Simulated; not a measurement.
# ZrN2 (singlet): trial inputs and their diagnosis

2 inputs are run for ZrN2 (singlet) as typed; the log has to tell whether the result can be used and what must change.

Program: an electronic-structure code, Gaussian basis. Level of theory: the settings change from run to run. These are calculated values, not measurements.

19 further runs of the same task are left out: 12 that didn't finish, 7 set aside as unsound or not needed.

### 1 The geometry

The geometry is a PBE0/def2-TZVP stationary point (not a proven minimum). No spin-orbit coupling is included. Elements past krypton take def2 core potentials.

3 atoms, charge 0, spin multiplicity 1.

Atoms are counted from 1 here; the program's logs count them from 0.

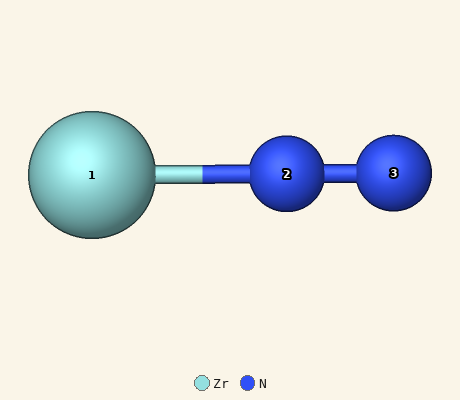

The structure; zirconium light teal, nitrogen blue; atoms are numbered from 1 in the order of the file.

Coordinates:

```xyz
3

Zr    0.00000    0.00000    1.74177
N     0.00000    0.00000   -0.30855
N     0.00000    0.00000   -1.43322
```

### 2 Input 1

in.yaml

```yaml
crystal:
  periodic: [false, false, false]
  atoms:
    - {symbol: Zr, position_ang: [0.000000, 0.000000, 1.741771]}
    - {symbol: N, position_ang: [0.000000, 0.000000, -0.308549]}
    - {symbol: N, position_ang: [0.000000, 0.000000, -1.433222]}
basis:
  gaussian: {orbitals: def2-SVP}
correlation: {active_space: {window: {electrons: 2, orbitals: 2}}}
magnetization: {spin_polarized: true, initial_magnetization: 0}
```

The run is started by

```console
> dft run in.yaml --threads 1 --pin off --events-out ev --progress --plain --max-ram 2393MiB
```

Output:

```text
Error: invalid value for `correlation.active_space`: it starts from restricted Hartree–Fock orbitals; set hamiltonian.xc: hf without magnetization.spin_polarized
```

Run time: 0.03 s. Hardware: 1 thread of Arm Neoverse V1, shared host.

Diagnosis: The run was refused. An active space is asked on unrestricted orbitals. Cure: drop spin_polarized: true.

### 3 Input 2

in.yaml

```yaml
crystal:
  periodic: [false, false, false]
  atoms:
    - {symbol: Zr, position_ang: [0.000000, 0.000000, 1.741771]}
    - {symbol: N, position_ang: [0.000000, 0.000000, -0.308549]}
    - {symbol: N, position_ang: [0.000000, 0.000000, -1.433222]}
basis:
  gaussian: {orbitals: def2-SVP}
correlation: {method: sc_nevpt2, electrons: outside_noble_gas, active_space: {window: {electrons: 2, orbitals: 2}, states: [{multiplicity: 1, irrep: T2g, weights: [1]}]}}
accuracy: high
```

The command is unchanged.

Output:

```text
Functional definition: HF
  name "HF"
  cite "Fock, Z. Phys. 61, 126 (1930) doi:10.1007/BF01340294"
  parent pbe
  exchange = exact_x
  correlation = 0
1209 factors; integrals over basis functions are off by at most 3.2e-9 eV
mean field evaluation 1: about -4216.4056 eV, gradient 3.8e1 eV
mean field evaluation 2: about -4216.4117 eV, gradient 3.8e1 eV
mean field evaluation 4: about -4222.8604 eV, gradient 9.3e0 eV
mean field evaluation 8: about -4223.4188 eV, gradient 3.9e-1 eV
mean field evaluation 16: about -4223.4236 eV, gradient 2.5e-7 eV
mean field evaluation 32: about -4223.4236 eV, gradient 2.6e-8 eV
mean field evaluation 64: about -4221.9035 eV, gradient 2.5e-5 eV
mean field evaluation 96: about -4223.4233 eV, gradient 1.5e-1 eV
mean field evaluation 128: about -4220.6776 eV, gradient 7.3e0 eV
mean field -4223.42355691 eV, -155.2079529771 hartree, gradient 1.3e-8 eV, S^2 0.000000; 10 other end points of the search recorded, 0 dependent functions left out; unrestricted orbitals would lower it
reference -4223.42355691 eV, -155.2079529771 hartree; 13, 13 occupied and 46, 46 virtual orbitals, 1209 factors
Error: the irrep T2g is not accepted for these orbitals, which take A1, B1, B2, A2, or 1 to 4
```

It took 3.4 s on 1 thread of Arm Neoverse V1, shared host.

**Diagnosis.** The run stopped with an error. The symmetry label isn't in the molecule's group. To mend it, name an irrep that the log lists.

### 4 How the runs ended

```csv
input,level,ended,cause,time
1,"CASSCF(2,2)/def2-SVP",refused,an active space is asked on unrestricted orbitals,0.03 s
2,"NEVPT2(2,2)/def2-SVP",stopped by an error,the symmetry label isn't in the molecule's group,3.4 s
```

1 refused, 1 stopped by an error.
